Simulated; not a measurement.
# SrHgN: a trial structure relaxed

Where does this trial cell of SrHgN go when cell and atoms are let free?

Computed with an electronic-structure code (DFT PBE, scalar-relativistic, plane waves, PAW, unless a step's input says otherwise).

### 1 Starting point

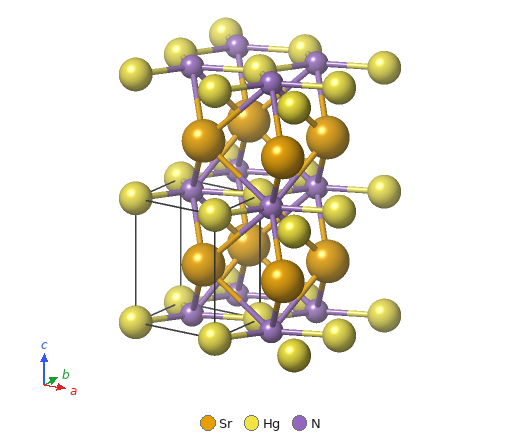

Start, viewed slightly off an axis; strontium amber, mercury yellow, nitrogen purple. 2×2×2 cells are drawn. Atoms on the faces are drawn again on the opposite ones.

Coordinates:

```
Sr Hg N
1.0
     4.19643    0.00000    0.00000
    -2.09822    3.63422    0.00000
     0.00000    0.00000    4.19203
Sr Hg N
1 1 1
Direct
  0.66667 0.33333 0.50000
  0.00000 0.00000 0.00000
  0.33333 0.66667 0.00000
```

The cell is invented: species swapped into a database cell of PrNiAs (P-6m2, No. 187), with Sr on the Pr sites, N on the Ni sites and Hg on the As sites. Its size is a rough estimate.

### 2 The guess as it stands, on a coarse mesh

File input.yaml:

```yaml
crystal:
  lattice:
    - [4.19643322, 0.0, 0.0]
    - [-2.09821661, 3.63421777, 0.0]
    - [0.0, 0.0, 4.19202659]
  atoms:
    - { symbol: Sr, position: [0.66666667, 0.33333333, 0.5] }
    - { symbol: Hg, position: [0.0, 0.0, 0.0] }
    - { symbol: "N", position: [0.33333333, 0.66666667, 0.0] }
basis:
  ecutwfc: 420
kpoints:
  mp_grid: { grid: [6, 6, 4] }
hamiltonian:
  xc: pbe
scf:
  occupations: { method: gaussian, width: 0.1 }
  lower_state_search: "off"
output:
  forces: true
  stress: true
  eigenvalues: true
```

Launch:

```bash
> dft run input.yaml --threads 1 --pin off --max-ram 2560MiB --backend cpu --events-out ev --progress --plain --runs-dir out
```

The program printed, cut to the lines that bear on the results:

```text
Warning: RAYON_NUM_THREADS=1 ignored (pool sized by the plan → 1); use --threads N
[...]
Pseudopotentials: kind: paw
Pseudopotential: Sr, paw, valence charge 10, recommended cutoff 420 eV (normal), Sr.paw
Pseudopotential: Hg, paw, valence charge 20, recommended cutoff 420 eV (normal), Hg.paw
Pseudopotential: N, paw, valence charge 5, recommended cutoff 420 eV (normal), N.paw
Functional definition: PBE
[...]
Crystal: 3 atoms, lattice volume = 63.932 Å³
Basis set: ecut = 420 eV, 1209 PW (Γ), exchange–correlation on 60×60×60 points (8 copies of the dense FFT grid, shifted against one another)
Bands: 22, of which v1, the nominal top of the filled ones, is band 18 counted from 1 (17 counted from 0)
Symmetry: 12 space group operations
Space group: P-6m2 (ITA 187), of the structure as read, at distance tolerance 4.0e-5 Å
k-points: 21 of 144 (time reversal used)
[...]
SCF iter   1: F=—  HF=-17740.748226 eV  |F-HF|=—  |Δ(HF+E_count)|=         —  Δρ=5.01e-3  dr2=2.54e-2  ethr=1.77e-3  ⟨swp⟩=6.4  Hψ=2410  notcnv=0
[...]
SCF iter   7: F=-17740.744139 eV  HF=-17740.744139 eV  |F-HF|=5.40e-9  |Δ(HF+E_count)|=   8.90e-8  Δρ=8.20e-6  dr2=7.03e-8  ethr=2.86e-10  ⟨swp⟩=5.7  Hψ=2505  notcnv=0
[...]
SCF converged after 7 iterations
Free energy (F): -17740.744139 eV
[...]
E sigma→0 (E₀):  -17740.738046 eV
Entropy (-TS):   -0.012186 eV (-4.062 meV/atom)
Fermi energy:    11.269982 eV
[...]
--- Forces (eV/Å), atoms counted from 1 ---
  atom   1  Sr    -0.00000000     0.00000000     0.00000000
  atom   2  Hg     0.00000000     0.00000000     0.00000000
  atom   3  N      0.00000000     0.00000000     0.00000000
[...]
--- Stress (GPa, compression-positive) ---
        0.148093       0.000000       0.000000
        0.000000       0.148093       0.000000
        0.000000       0.000000      -0.220428
  P = ⅓ Tr σ = 0.0253 GPa (0.253 kbar)
--- Band table (eV; the first three rows and the last of 21) ---
  k-point 0: bands = ["-104.1782", "-52.7007", "-52.5759", "-52.5759", "-24.4870", "-6.5040", "-6.4404", "-6.4404", "-2.4062", "3.4732", "3.4732", "3.6249", "3.8825", "3.8825", "7.5791", "9.5028", "9.9841", "9.9841", "12.7551", "14.4877", "14.4877", "16.2355"]
[...]
```

It took 2.6 s on 1 thread of Arm Neoverse V2, shared host; peak memory 0.32 GiB.

Read-out: pressure 0.0 GPa, largest force 0.00 eV/Å, gap on this mesh none (metal). The coarse relaxation is skipped.

### 3 Full relaxation

input.yaml, as its differences from that of step 2:

```diff
@@ -12,3 +12,3 @@
 kpoints:
-  mp_grid: { grid: [6, 6, 4] }
+  mp_grid: { grid: [12, 12, 12] }
 hamiltonian:
@@ -17,3 +17,2 @@
   occupations: { method: gaussian, width: 0.1 }
-  lower_state_search: "off"
 output:
@@ -22 +21,6 @@
   eigenvalues: true
+relax:
+  adjacent_minimum: "off"
+  f_tol: 0.01
+  max_steps: 80
+  cell: { stress_tol: 0.05 }
```

Launch:

```bash
> dft run input.yaml --threads 1 --pin off --max-ram 2560MiB --backend cpu --events-out ev --progress --plain --runs-dir out
```

The program printed, cut to the lines that bear on the results:

```text
Warning: RAYON_NUM_THREADS=1 ignored (pool sized by the plan → 1); use --threads N
[...]
[... 5 set-up lines as earlier in the session ...]
[...]
Crystal: 3 atoms, lattice volume = 63.932 Å³
Basis set: ecut = 420 eV, 1209 PW (Γ), exchange–correlation on 60×60×60 points (8 copies of the dense FFT grid, shifted against one another)
Bands: 22, of which v1, the nominal top of the filled ones, is band 18 counted from 1 (17 counted from 0)
[... 2 set-up lines as earlier in the session ...]
k-points: 133 of 1728 (time reversal used)
[...]
  atom   2  Hg     0.00000000    -0.00000000     0.00000000
  atom   3  N     -0.00000000     0.00000000     0.00000000
[...]
--- Stress (GPa, compression-positive) ---
       -0.023655       0.000000       0.000000
        0.000000      -0.023655       0.000000
        0.000000       0.000000       0.016568
  P = ⅓ Tr σ = -0.0102 GPa (-0.102 kbar)
--- Band table (eV; the first three rows and the last of 133) ---
[... band rows left out ...]
[...]
--- Relaxed structure (2 steps of the walk, 2 accepted, 1 SCFs on fresh bases) ---
  F+E_penalty+E_count = -17740.73217537 eV   max|allowed force component| = 9.290e-17 eV/Å   (the final SCF, on the basis selected at the relaxed cell)
  cell:  # Å, volume = 63.8994 Å³
    - [4.191368290325051, 0.0, 0.0]
    - [-2.0956841451625254, 3.629831416038044, 0.0]
    - [0.0, 0.0, 4.2000510215367095]
  atoms:
    - { symbol: Sr, position: [0.6666666666666665, 0.33333333333333326, 0.49999999999999994] }
    - { symbol: Hg, position: [-1.881977863391051e-35, 2.3553042714994377e-35, 0.0] }
    - { symbol: N, position: [0.33333333333333326, 0.6666666666666665, 0.0] }
```

It took 55 s on 1 thread of Arm Neoverse V2, shared host; peak memory 0.48 GiB.

Relaxation path:

```csv
step,energy from step 1 (eV/cell),largest force component (eV/Å),pressure (GPa),volume (Å³)
1,0.0000,0.0000,-0.06,63.93
2,-0.0001,0.0000,-0.01,63.90
3,-0.0001,0.0000,-0.01,63.90
```

Step 1 is the start. Step 3 repeats the geometry before it on a plane-wave basis chosen anew for that cell, so its energy need not be comparable with the rows above.

|  | before | after | change |
| --- | --- | --- | --- |
| a (Å) | 4.196 | 4.191 | -0.1 % |
| b (Å) | 4.196 | 4.191 | -0.1 % |
| c (Å) | 4.192 | 4.200 | +0.2 % |
| volume (Å³/atom) | 21.31 | 21.30 | -0.1 % |
| shortest distance (Å) | 2.423 | 2.420 | -0.1 % |
| space group (0.01 Å) | P-6m2 | P-6m2 | same |

The run keeps the 12 symmetry operations of the start, so it could not have lowered the symmetry.

### 4 Changing settings: xc_grid 4, chi_scale 0.0

File input.yaml:

```yaml
crystal:
  lattice:
    - [4.1913682903, 0.0, 0.0]
    - [-2.0956841452, 3.629831416, 0.0]
    - [0.0, 0.0, 4.2000510215]
  atoms:
    - { symbol: Sr, position: [0.6666666667, 0.3333333333, 0.5] }
    - { symbol: Hg, position: [0.0, 0.0, 0.0] }
    - { symbol: "N", position: [0.3333333333, 0.6666666667, 0.0] }
basis:
  ecutwfc: 420
  xc_grid: 4
kpoints:
  mp_grid: { grid: [12, 12, 12] }
hamiltonian:
  xc: pbe
scf:
  occupations: { method: gaussian, width: 0.1 }
  initial_density: { chi_scale: 0.0 }
output:
  forces: true
  eigenvalues: true
  stress: true
```

Launch:

```bash
> dft run input.yaml --threads 1 --pin off --max-ram 2560MiB --backend cpu --events-out ev --progress --plain --runs-dir out
```

The program printed, cut to the lines that bear on the results:

```text
Warning: RAYON_NUM_THREADS=1 ignored (pool sized by the plan → 1); use --threads N
[...]
[... 5 set-up lines as earlier in the session ...]
[...]
Crystal: 3 atoms, lattice volume = 63.899 Å³
Basis set: ecut = 420 eV, 1209 PW (Γ), exchange–correlation on 120×120×120 points (64 copies of the dense FFT grid, shifted against one another)
Bands: 22, of which v1, the nominal top of the filled ones, is band 18 counted from 1 (17 counted from 0)
[... 2 set-up lines as earlier in the session ...]
k-points: 133 of 1728 (time reversal used)
[...]
SCF iter   1: F=—  HF=-17742.940893 eV  |F-HF|=—  |Δ(HF+E_count)|=         —  Δρ=1.02e-1  dr2=1.18e1  ethr=3.10e-3  ⟨swp⟩=6.1  Hψ=14585  notcnv=0
[...]
SCF iter   9: F=-17740.732186 eV  HF=-17740.732186 eV  |F-HF|=2.17e-8  |Δ(HF+E_count)|=   1.51e-6  Δρ=9.06e-6  dr2=7.57e-8  ethr=2.86e-10  ⟨swp⟩=5.8  Hψ=16139  notcnv=0
[...]
SCF converged after 9 iterations
Free energy (F): -17740.732186 eV
[...]
E sigma→0 (E₀):  -17740.725392 eV
Entropy (-TS):   -0.013587 eV (-4.529 meV/atom)
Fermi energy:    11.262635 eV
[...]
--- Forces (eV/Å), atoms counted from 1 ---
  atom   1  Sr     0.00000000     0.00000000     0.00000000
  atom   2  Hg     0.00000000     0.00000000     0.00000000
  atom   3  N      0.00000000     0.00000000     0.00000000
[...]
--- Stress (GPa, compression-positive) ---
       -0.024028      -0.000000       0.000000
       -0.000000      -0.024028       0.000000
        0.000000       0.000000       0.016246
  P = ⅓ Tr σ = -0.0106 GPa (-0.106 kbar)
--- Band table (eV; the first three rows and the last of 133) ---
[... band rows left out ...]
[...]
```

Run time: 18 s. Hardware: 1 thread of Arm Neoverse V2, shared host; peak memory 0.51 GiB.

| run | ending | energy change | pressure (GPa) | gap (eV) | force (eV/Å) | cycles | time |
| --- | --- | --- | --- | --- | --- | --- | --- |
| step 3 | converged | 0 | 0.0 | 0.00 | 0.00 | - | 55 s |
| variant | converged | 0.0 meV/atom | 0.0 | 0.00 | 0.00 | 9 | 18 s |

Changing the numerical grids and start leaves the energy as it was (0.0 meV/atom).

### 5 Results

| quantity | value |
| --- | --- |
| symmetry at the end (tolerance 0.05 Å) | space group P-6m2 (No. 187) |
| conventional cell | a = 4.191 Å, b = 4.191 Å, c = 4.200 Å, α = 90.00°, β = 90.00°, γ = 120.00° |
| volume | 21.30 Å³/atom |
| energy over the elements (uncorrected; H, N, O, F and Cl as molecules) | +0.32 eV/atom |
| gap on the mesh | none (metal) |

In words: The space group P-6m2 (No. 187) is kept, at nearly the size of the first guess. The formation energy is positive, so the separate elements lie lower. No finished test with a distortion of lower symmetry is shown, so the end may be a saddle point. The runs treat Hg without spin-orbit coupling. Spin polarisation is off in the runs that give these values; a magnetic solution could lie lower.
